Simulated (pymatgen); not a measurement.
# MnNiGe: powder lines of still and of vibrating atoms

MnNiGe (space group Pnma, No. 62), with a = 6.091 Å, b = 3.673 Å and c = 7.060 Å (computed by DFT). The lines were computed for X-rays of 0.2066 Å by kinematic theory, once with the atoms at rest and then with B factors that average 0.57 Å², 1.13 Å² and 2.27 Å². Each pattern is scaled to its strongest line; the right panel compares each line with its height for atoms at rest, relative to the line at the lowest angle.

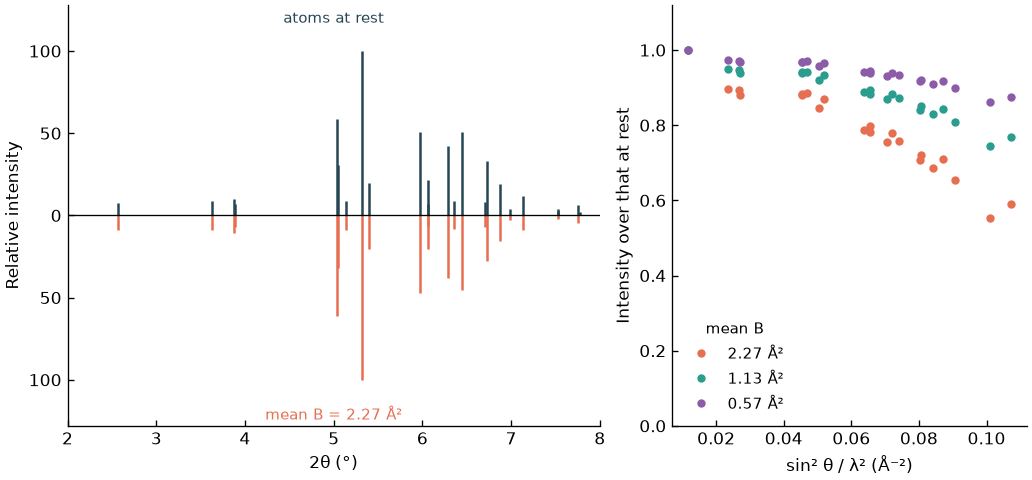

Thermal motion leaves every line where it is and weakens it by exp(−2B sin² θ/λ²), the more the higher the angle. (204) at 7.76°, the line at the highest angle that all runs share, keeps 59 % of its intensity when B averages 2.27 Å², measured against (101) at 2.57°. The formula with that mean B gives 65 %. The difference comes from the atoms' unlike B factors, which weigh differently in each line. The run says nothing on whether this crystal structure is the stable one.

What the underlying runs cost (pymatgen, X-ray powder pattern, MnNiGe): 4 runs, 1.1 s each, on 1 thread of AMD EPYC 9R45 (Zen 5), shared host.
